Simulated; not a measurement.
**BaNiF4: paramagnetic NMR shifts**

Aim: the shifts that the unpaired electrons of Ni give to the NMR lines of 19F and 137Ba in BaNiF4 at 298 K.

Calculated with an electronic-structure code; DFT, r2SCAN, plane-wave PAW, default files (PAW set soft_2), collinear spin, scalar-relativistic.

## (1) The structure

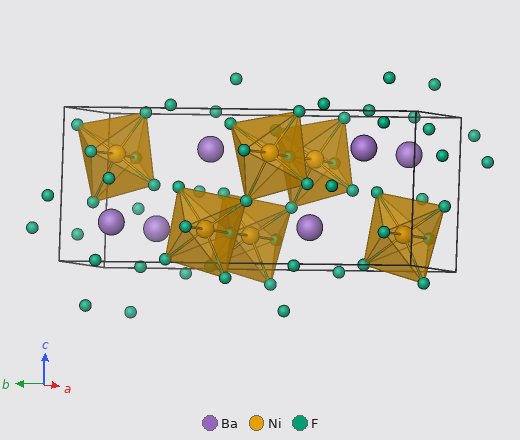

Start, viewed from a free direction; barium purple, nickel orange, fluorine teal. This picture shows the conventional cell, with its axes. Some periodic images of atoms are drawn too.

Structure file:

```cif
data_structure
_symmetry_space_group_name_H-M 'P 1'
_symmetry_Int_Tables_number 1
_cell_length_a 7.5385
_cell_length_b 7.5385
_cell_length_c 5.8078
_cell_angle_alpha 90.000
_cell_angle_beta 90.000
_cell_angle_gamma 147.974
_cell_volume 175.03
loop_
_atom_site_label
_atom_site_type_symbol
_atom_site_fract_x
_atom_site_fract_y
_atom_site_fract_z
_atom_site_occupancy
Ba1 Ba 0.14478 0.85522 0.25626 1
Ba2 Ba 0.85522 0.14478 0.75626 1
Ni3 Ni 0.41196 0.58804 0.21869 1
Ni4 Ni 0.58804 0.41196 0.71869 1
F5 F 0.92067 0.07933 0.21375 1
F6 F 0.07933 0.92067 0.71375 1
F7 F 0.52616 0.47384 0.40464 1
F8 F 0.47384 0.52616 0.90464 1
F9 F 0.33250 0.66750 0.48927 1
F10 F 0.66750 0.33250 0.98927 1
F11 F 0.30176 0.69824 0.02021 1
F12 F 0.69824 0.30176 0.52021 1
```

The cell is an entry of the Crystallography Open Database; it need not be the form that is stable at ambient conditions. The atoms were relaxed beforehand at this level of theory at fixed cell, with all moments parallel.

## (2) The ferromagnetic state

With all Ni moments parallel, the spin density at each nucleus is that of the fully magnetised paramagnet.

input.yaml

```yaml
crystal:
  lattice:
    - [2.07955, -7.246, 0.0]
    - [2.07955, 7.246, 0.0]
    - [0.0, 0.0, 5.8078]
  atoms:
    - { symbol: Ba, position: [0.1447825364, 0.8552174636, 0.2562640118] }
    - { symbol: Ba, position: [0.8552174636, 0.1447825364, 0.7562640118] }
    - { symbol: Ni, position: [0.4119644746, 0.5880355254, 0.2186858181], spin: 2.0 }
    - { symbol: Ni, position: [0.5880355254, 0.4119644746, 0.7186858181], spin: 2.0 }
    - { symbol: F, position: [0.9206723559, 0.0793276441, 0.2137548669] }
    - { symbol: F, position: [0.0793276441, 0.9206723559, 0.7137548669] }
    - { symbol: F, position: [0.5261628159, 0.4738371841, 0.4046419788] }
    - { symbol: F, position: [0.4738371841, 0.5261628159, 0.9046419788] }
    - { symbol: F, position: [0.3324998094, 0.6675001906, 0.4892725525] }
    - { symbol: F, position: [0.6675001906, 0.3324998094, 0.9892725525] }
    - { symbol: F, position: [0.3017574241, 0.6982425759, 0.0202107719] }
    - { symbol: F, position: [0.6982425759, 0.3017574241, 0.5202107719] }
magnetization:
  spin_polarized: true
kpoints:
  mp_grid: { grid: [6, 6, 4] }
scf:
  lower_state_search: "off"
  occupations: { method: fermi_dirac, width: 0.02 }
hamiltonian:
  xc: r2scan
output:
  efg:
    contact_densities: true
    quadrupole_moments_barn: { Ba: 0.236, Ni: 0.162 }
  forces: false
  write_density: true
  write_potential: true
  elf: true
  volumetric_format: npy
```

Command:

```sh
dft run input.yaml --threads 4 --pin off --max-ram 8192MiB --backend cpu --events-out ev --progress --plain --runs-dir out
```

Numbers of over 12 decimals in the logs are rounded to 6 here.

The program printed:

```text
[a pick of lines, long numbers rounded; other set-up, energy and force rows are left out]
Functional definition: r2SCAN
Crystal: 12 atoms, lattice volume = 175.029 Å³
Basis set: ecut = 500 eV, 4485 PW (Γ), exchange–correlation on 240×240×180 points (64 copies of the dense FFT grid, shifted against one another)
Symmetry: 4 space group operations
Magnetic group: BNS 36.172 (UNI 270), of the structure as read, at distance tolerance 5.6e-5 Å
k-points: 39 of 144 (time reversal used)
Functional: x = r2scan, c = r2scan; τ floored in thin density (d = 2e-4 eV/Å³)
SCF iter   1: F=-29953.606067 eV  HF=-30143.464146 eV  |F-HF|=1.90e2  |Δ(HF+E_count)|=         —  Δρ=2.78e-1 (↑1.13e-1 ↓2.78e-1)  dr2=2.02e2  dr2_τ=5.29e-1  dr2_m=1.42e1  M=1.203 μB ∫|m|=1.225 μB  β_m=0.30  ethr=3.10e-3  ⟨swp⟩=12.2  Hψ=29025  notcnv=0  defer=28
preconditioner: auto → Kerker (q_TF=auto, 2.533 Å⁻¹)  [metal: Δε(μ)=0.002 eV  Ē_g=14.322 eV  σ=0.020 eV  W_gap=0.03  n_scr=44 (ndim 8)  ℏωp=26.9 eV  f_vac=0.008  D(μ)=23.41/eV (n_scr^D=356)]
SCF iter   2: F=-30108.760956 eV  HF=-30111.475159 eV  |F-HF|=2.71e0  |Δ(HF+E_count)|=    3.20e1  Δρ=5.29e-2 (↑3.21e-2 ↓5.29e-2)  dr2=6.35e0  dr2_τ=4.72e-1  dr2_m=8.19e-1  M=3.997 μB ∫|m|=4.016 μB  β_m=0.30  ethr=3.10e-3  ⟨swp⟩=4.5  Hψ=15650  notcnv=0  defer=354  κ⁻¹=1.0e0(r=1)
SCF iter   3: F=-30111.399625 eV  HF=-30111.873891 eV  |F-HF|=4.74e-1  |Δ(HF+E_count)|=   3.99e-1  Δρ=3.82e-2 (↑1.92e-2 ↓3.82e-2)  dr2=3.65e0  dr2_τ=3.67e-2  dr2_m=4.69e-1  M=4.000 μB ∫|m|=4.048 μB  β_m=0.30  ethr=3.10e-3  ⟨swp⟩=3.5  Hψ=11780  notcnv=0  defer=570  κ⁻¹=3.9e-3(r=2)
SCF iter   4: F=-30112.657621 eV  HF=-30112.566442 eV  |F-HF|=9.12e-2  |Δ(HF+E_count)|=   6.93e-1  Δρ=1.99e-2 (↑1.30e-2 ↓1.99e-2)  dr2=1.23e0  dr2_τ=1.38e-2  dr2_m=2.48e-1  M=4.000 μB ∫|m|=4.069 μB  β_m=1.20  ethr=3.10e-3  ⟨swp⟩=3.7  Hψ=9797  notcnv=0  defer=600
SCF iter   5: F=-30112.889790 eV  HF=-30112.649258 eV  |F-HF|=2.41e-1  |Δ(HF+E_count)|=   8.28e-2  Δρ=9.86e-3 (↑9.43e-3 ↓9.86e-3)  dr2=8.73e-1  dr2_τ=3.73e-3  dr2_m=8.62e-3  M=4.000 μB ∫|m|=4.130 μB  β_m=1.20  ethr=1.10e-3  ⟨swp⟩=2.7  Hψ=10787  notcnv=0  defer=608  κ⁻¹=1.0e0(r=1)
SCF iter   6: F=-30112.978532 eV  HF=-30113.027515 eV  |F-HF|=4.90e-2  |Δ(HF+E_count)|=   3.78e-1  Δρ=7.41e-3 (↑7.41e-3 ↓7.26e-3)  dr2=6.27e-1  dr2_τ=1.83e-3  dr2_m=8.22e-4  M=4.000 μB ∫|m|=4.121 μB  β_m=1.20  ethr=7.80e-4  ⟨swp⟩=2.7  Hψ=5912  notcnv=0  defer=607  κ⁻¹=1.0e-1(r=2)
SCF iter   7: F=-30113.081638 eV  HF=-30113.203324 eV  |F-HF|=1.22e-1  |Δ(HF+E_count)|=   1.76e-1  Δρ=3.94e-3 (↑3.26e-3 ↓3.94e-3)  dr2=2.07e-1  dr2_τ=8.36e-4  dr2_m=1.38e-3  M=4.000 μB ∫|m|=4.099 μB  β_m=1.20  ethr=5.60e-4  ⟨swp⟩=3.7  Hψ=10715  notcnv=0  defer=607  κ⁻¹=3.8e-2(r=3)
SCF iter   8: F=-30113.111329 eV  HF=-30113.038309 eV  |F-HF|=7.30e-2  |Δ(HF+E_count)|=   1.65e-1  Δρ=2.90e-3 (↑2.90e-3 ↓2.89e-3)  dr2=6.32e-2  dr2_τ=5.12e-4  dr2_m=1.25e-4  M=4.000 μB ∫|m|=4.090 μB  β_m=1.20  ethr=1.85e-4  ⟨swp⟩=3.7  Hψ=12094  notcnv=0  defer=654  κ⁻¹=2.6e-2(r=4)
SCF iter   9: F=-30113.137450 eV  HF=-30113.099855 eV  |F-HF|=3.76e-2  |Δ(HF+E_count)|=   6.15e-2  Δρ=2.15e-3 (↑2.11e-3 ↓2.15e-3)  dr2=2.22e-2  dr2_τ=1.16e-4  dr2_m=3.55e-5  M=4.000 μB ∫|m|=4.093 μB  β_m=1.20  ethr=5.64e-5  ⟨swp⟩=3.7  Hψ=9823  notcnv=0  defer=654  κ⁻¹=2.8e-3(r=5)
SCF iter  10: F=-30113.147321 eV  HF=-30113.149107 eV  |F-HF|=1.79e-3  |Δ(HF+E_count)|=   4.93e-2  Δρ=1.30e-3 (↑9.71e-4 ↓1.30e-3)  dr2=7.06e-3  dr2_τ=5.02e-5  dr2_m=1.40e-4  M=4.000 μB ∫|m|=4.097 μB  β_m=1.20  ethr=1.98e-5  ⟨swp⟩=3.2  Hψ=10397  notcnv=0  defer=654  κ⁻¹=1.3e-3(r=6)
[...]
SCF iter  14: F=-30113.148548 eV  HF=-30113.148514 eV  |F-HF|=3.39e-5  |Δ(HF+E_count)|=   2.88e-4  Δρ=1.38e-4 (↑1.38e-4 ↓1.12e-4)  dr2=2.15e-4  dr2_τ=8.73e-7  dr2_m=1.23e-6  M=4.000 μB ∫|m|=4.101 μB  β_m=1.20  ethr=5.18e-7  ⟨swp⟩=2.0  Hψ=7875  notcnv=0  defer=654  κ⁻¹=5.6e-5(r=8)
SCF iter  15: F=-30113.148603 eV  HF=-30113.148566 eV  |F-HF|=3.77e-5  |Δ(HF+E_count)|=   5.21e-5  Δρ=8.79e-5 (↑8.55e-5 ↓8.79e-5)  dr2=8.53e-5  dr2_τ=4.51e-7  dr2_m=1.14e-7  M=4.000 μB ∫|m|=4.100 μB  β_m=1.20  ethr=1.92e-7  ⟨swp⟩=2.0  Hψ=9776  notcnv=0  defer=654  κ⁻¹=4.6e-5(r=8)
SCF iter  16: F=-30113.148651 eV  HF=-30113.148639 eV  |F-HF|=1.21e-5  |Δ(HF+E_count)|=   7.31e-5  Δρ=7.31e-5 (↑7.31e-5 ↓7.31e-5)  dr2=4.71e-5  dr2_τ=2.48e-7  dr2_m=2.82e-7  M=4.000 μB ∫|m|=4.100 μB  β_m=1.20  ethr=7.62e-8  ⟨swp⟩=2.0  Hψ=5628  notcnv=0  defer=654  κ⁻¹=1.2e-4(r=8)
SCF iter  17: F=-30113.148660 eV  HF=-30113.148634 eV  |F-HF|=2.61e-5  |Δ(HF+E_count)|=   5.25e-6  Δρ=4.59e-5 (↑4.59e-5 ↓4.52e-5)  dr2=1.44e-5  dr2_τ=1.35e-7  dr2_m=2.82e-8  M=4.000 μB ∫|m|=4.100 μB  β_m=1.20  ethr=4.21e-8  ⟨swp⟩=2.0  Hψ=9326  notcnv=0  defer=654  κ⁻¹=7.9e-5(r=8)
SCF iter  18: F=-30113.148662 eV  HF=-30113.148632 eV  |F-HF|=3.10e-5  |Δ(HF+E_count)|=   2.04e-6  Δρ=3.91e-5 (↑3.71e-5 ↓3.91e-5)  dr2=6.35e-6  dr2_τ=1.08e-7  dr2_m=2.16e-8  M=4.000 μB ∫|m|=4.100 μB  β_m=1.20  ethr=1.29e-8  ⟨swp⟩=2.0  Hψ=6254  notcnv=0  defer=654  κ⁻¹=2.5e-4(r=8)
SCF iter  19: F=-30113.148665 eV  HF=-30113.148660 eV  |F-HF|=5.24e-6  |Δ(HF+E_count)|=   2.82e-5  Δρ=2.55e-5 (↑2.55e-5 ↓2.47e-5)  dr2=3.27e-6  dr2_τ=3.57e-8  dr2_m=1.14e-8  M=4.000 μB ∫|m|=4.100 μB  β_m=1.20  ethr=5.67e-9  ⟨swp⟩=2.0  Hψ=9170  notcnv=0  defer=654  κ⁻¹=7.9e-5(r=8)
SCF iter  20: F=-30113.148666 eV  HF=-30113.148665 eV  |F-HF|=5.36e-7  |Δ(HF+E_count)|=   5.60e-6  Δρ=1.22e-5 (↑1.15e-5 ↓1.22e-5)  dr2=1.11e-6  dr2_τ=1.03e-8  dr2_m=5.95e-9  M=4.000 μB ∫|m|=4.100 μB  β_m=1.20  ethr=2.92e-9  ⟨swp⟩=2.0  Hψ=9170  notcnv=0  defer=654  κ⁻¹=5.2e-4(r=8)
SCF iter  21: F=-30113.148666 eV  HF=-30113.148663 eV  |F-HF|=3.01e-6  |Δ(HF+E_count)|=   2.44e-6  Δρ=9.91e-6 (↑9.91e-6 ↓9.69e-6)  dr2=3.23e-7  dr2_τ=8.71e-9  dr2_m=1.16e-9  M=4.000 μB ∫|m|=4.100 μB  β_m=1.20  ethr=9.87e-10  ⟨swp⟩=2.0  Hψ=9170  notcnv=0  defer=654  κ⁻¹=2.0e-4(r=8)
SCF iter  22: F=-30113.148666 eV  HF=-30113.148665 eV  |F-HF|=9.05e-7  |Δ(HF+E_count)|=   2.26e-6  Δρ=6.17e-6 (↑6.16e-6 ↓6.17e-6)  dr2=1.28e-7  dr2_τ=3.05e-9  dr2_m=1.39e-9  M=4.000 μB ∫|m|=4.100 μB  β_m=1.20  ethr=2.88e-10  ⟨swp⟩=2.0  Hψ=9170  notcnv=0  defer=654  κ⁻¹=2.8e-4(r=8)
SCF iter  23: F=-30113.148666 eV  HF=-30113.148666 eV  |F-HF|=7.06e-9  |Δ(HF+E_count)|=   9.69e-7  Δρ=2.94e-6 (↑2.90e-6 ↓2.94e-6)  dr2=3.70e-8  dr2_τ=6.72e-10  dr2_m=2.44e-10  M=4.000 μB ∫|m|=4.100 μB  ethr=8.93e-11  ⟨swp⟩=16.9  Hψ=29184  notcnv=0
SCF 1 converged in 23 iterations: F = -30113.148666 eV  dr2 = 3.70e-8
SCF converged after 23 iterations
Magnetization: 4.0000 μB (58.0000 up, 54.0000 down)
Absolute magnetization: 4.0972 μB (∫|ρ↑−ρ↓|, with the PAW one-centre terms)
Per-site moments (μB) at R_I (Å): [(0.000190199, 1.078621), (0.000190199, 1.078621), (1.711460, 0.803670), (1.711460, 0.803670), (0.065411, 0.859474), (0.065411, 0.859474), (0.062375, 0.815175), (0.062375, 0.815175), (0.043042, 0.803670), (0.043042, 0.803670), (0.042422, 0.812480), (0.042422, 0.812480)]
Free energy (F): -30113.148666 eV
Fermi energy:    7.494655 eV
--- PAW observables at the nuclei: V_zz in 10²¹ V/m², potentials from the cell's mean, atoms counted from 1 ---
  atom   1  Ba V_zz =   +13.202006   η = 0.2828   by run symmetry: allowed   C_q = +75.3366 MHz
            electrostatic potential = -9621.854745 V   contact ρ = 2064261.966084 e/Å³   contact ρ_s (e/Å³): all electrons -0.039082, valence -0.040309
  atom   2  Ba V_zz =   +13.202006   η = 0.2828   by run symmetry: allowed   C_q = +75.3366 MHz
            electrostatic potential = -9621.854745 V   contact ρ = 2064261.966084 e/Å³   contact ρ_s (e/Å³): all electrons -0.039082, valence -0.040309
  atom   3  Ni V_zz =    +4.114126   η = 0.3152   by run symmetry: allowed   C_q = +16.1156 MHz
            electrostatic potential = -3566.275405 V   contact ρ = 130256.742397 e/Å³   contact ρ_s (e/Å³): all electrons -1.403374, valence +4.420774
  atom   4  Ni V_zz =    +4.114126   η = 0.3152   by run symmetry: allowed   C_q = +16.1156 MHz
            electrostatic potential = -3566.275405 V   contact ρ = 130256.742397 e/Å³   contact ρ_s (e/Å³): all electrons -1.403374, valence +4.420774
  atom   5  F  V_zz =    +9.305454   η = 0.0913   by run symmetry: allowed
            electrostatic potential = -739.832915 V   contact ρ = 3120.057568 e/Å³   contact ρ_s (e/Å³): all electrons +0.858031, valence +1.029656
  atom   6  F  V_zz =    +9.305454   η = 0.0913   by run symmetry: allowed
            electrostatic potential = -739.832915 V   contact ρ = 3120.057568 e/Å³   contact ρ_s (e/Å³): all electrons +0.858031, valence +1.029656
  atom   7  F  V_zz =    +8.564217   η = 0.2327   by run symmetry: allowed
            electrostatic potential = -739.466979 V   contact ρ = 3119.865632 e/Å³   contact ρ_s (e/Å³): all electrons +0.871253, valence +1.039309
  atom   8  F  V_zz =    +8.564217   η = 0.2327   by run symmetry: allowed
            electrostatic potential = -739.466979 V   contact ρ = 3119.865632 e/Å³   contact ρ_s (e/Å³): all electrons +0.871253, valence +1.039309
  atom   9  F  V_zz =    +6.393990   η = 0.1025   by run symmetry: allowed
            electrostatic potential = -740.006366 V   contact ρ = 3120.063264 e/Å³   contact ρ_s (e/Å³): all electrons +0.409155, valence +0.520920
  atom  10  F  V_zz =    +6.393990   η = 0.1025   by run symmetry: allowed
            electrostatic potential = -740.006366 V   contact ρ = 3120.063264 e/Å³   contact ρ_s (e/Å³): all electrons +0.409155, valence +0.520920
  atom  11  F  V_zz =    +5.666963   η = 0.0546   by run symmetry: allowed
            electrostatic potential = -740.002180 V   contact ρ = 3120.100349 e/Å³   contact ρ_s (e/Å³): all electrons +0.397764, valence +0.507873
  atom  12  F  V_zz =    +5.666963   η = 0.0546   by run symmetry: allowed
            electrostatic potential = -740.002180 V   contact ρ = 3120.100349 e/Å³   contact ρ_s (e/Å³): all electrons +0.397764, valence +0.507873
--- Band table (eV; the first three rows and the last of 78) ---
  k-point 0 ↑: bands = ["-101.5749", "-101.5749", "-60.5107", "-60.5107", "-60.4777", "-60.4774", "-60.4260", "-60.4257", "-19.8889", "-19.7170", "-17.7119", "-17.5547", "-17.1759", "-17.0825", "-17.0430", "-16.9934", "-16.9491", "-16.9377", "-4.5086", "-4.4914", "-4.4847", "-4.4677", "-4.3997", "-4.3102", "-0.0383", "0.3140", "0.8856", "1.0852", "1.1235", "1.3585", "1.4256", "1.6119", "1.6428", "1.9750", "2.0336", " [...]
  k-point 1 ↑: bands = ["-101.5749", "-101.5749", "-60.5107", "-60.5107", "-60.4777", "-60.4774", "-60.4260", "-60.4258", "-19.8584", "-19.7359", "-17.7012", "-17.5968", "-17.2135", "-17.1233", "-17.0233", "-16.9925", "-16.9265", "-16.8883", "-4.5216", "-4.4911", "-4.4752", "-4.4188", "-4.4102", "-4.2922", "-0.0031", "0.2090", "1.0484", "1.1263", "1.2446", "1.2893", "1.3877", "1.6225", "1.6238", "2.0449", "2.0854", " [...]
  k-point 2 ↑: bands = ["-101.5749", "-101.5749", "-60.5107", "-60.5107", "-60.4775", "-60.4775", "-60.4259", "-60.4259", "-19.7913", "-19.7913", "-17.6639", "-17.6639", "-17.2035", "-17.2035", "-16.9947", "-16.9947", "-16.8791", "-16.8791", "-4.5167", "-4.5167", "-4.4399", "-4.4399", "-4.3212", "-4.3212", "0.0761", "0.0761", "1.1871", "1.1871", "1.2603", "1.2603", "1.6188", "1.6188", "1.7355", "1.7355", "2.1593", "2 [...]
  k-point 38 ↓: bands = ["-98.2629", "-98.2629", "-57.3583", "-57.3583", "-57.3099", "-57.3099", "-57.2911", "-57.2911", "-19.7823", "-19.7823", "-17.5404", "-17.5404", "-17.0735", "-17.0735", "-16.8397", "-16.8397", "-16.7712", "-16.7712", "-4.5367", "-4.5367", "-4.4376", "-4.4376", "-4.2962", "-4.2962", "0.6826", "0.6826", "1.4086", "1.4086", "1.7045", "1.7045", "1.8421", "1.8421", "2.1501", "2.1501", "2.2087", "2. [...]
```

Elapsed: 1.9 min, on 4 threads of Arm Neoverse V2, shared host; peak memory 1.7 GiB.

The cell holds 4.00 μB on 2 Ni, so S = 1.00. The contact field is B = (2μ₀/3) μB ρ_s, 7.769 T for 1 e/Å³, and A_iso = γB/(2πS) sums over all ions. The valence part leaves out the polarisation of the shells that the files keep in the core (H has none; for Li and Na most or all inner electrons count as valence):

```csv
site,atom,atoms in cell,links to Ni,field (T),valence part (T),A_iso (MHz)
F(1),5,2,bonded to 2 Ni at 2.08 Å,6.67,8.00,267
F(2),7,2,bonded to 2 Ni at 1.98 to 2.03 Å,6.77,8.07,271
F(3),9,2,bonded to 1 Ni at 1.95 Å,3.18,4.05,127
F(4),11,2,bonded to 1 Ni at 1.97 Å,3.09,3.95,124
Ba,1,2,"7 Ni through links of 88 to 96° (10), 100° (1) and 110 to 114° (5)",-0.304,-0.313,-1.45
```

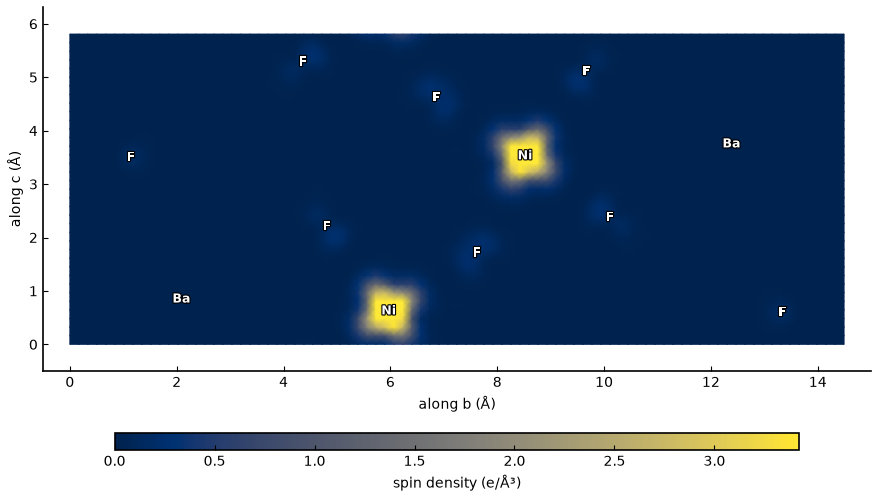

Spin density in the bc plane of the conventional cell at fractional x = 0.000, with atoms of Ba and Ni and F within 0.2 Å of it. The map starts off the cell's origin, so that atoms lie inside it.

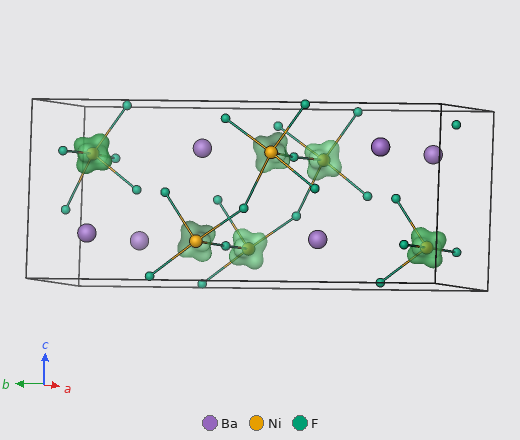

Surface of spin density = 0.47 e/Å³, which holds about 70 % of the integral of its size.

(Part 1 of 2 ends here.)

[Logs are printed without paths, hosts, clocks, repeated set-up lines and the standing remarks that a program may print on its own settings, such as how far it seeks lower states.]

[Hosts, paths, dates, database ids (printed as entryN), source tags and the programs' standing remarks are cut or masked in the printed files.]
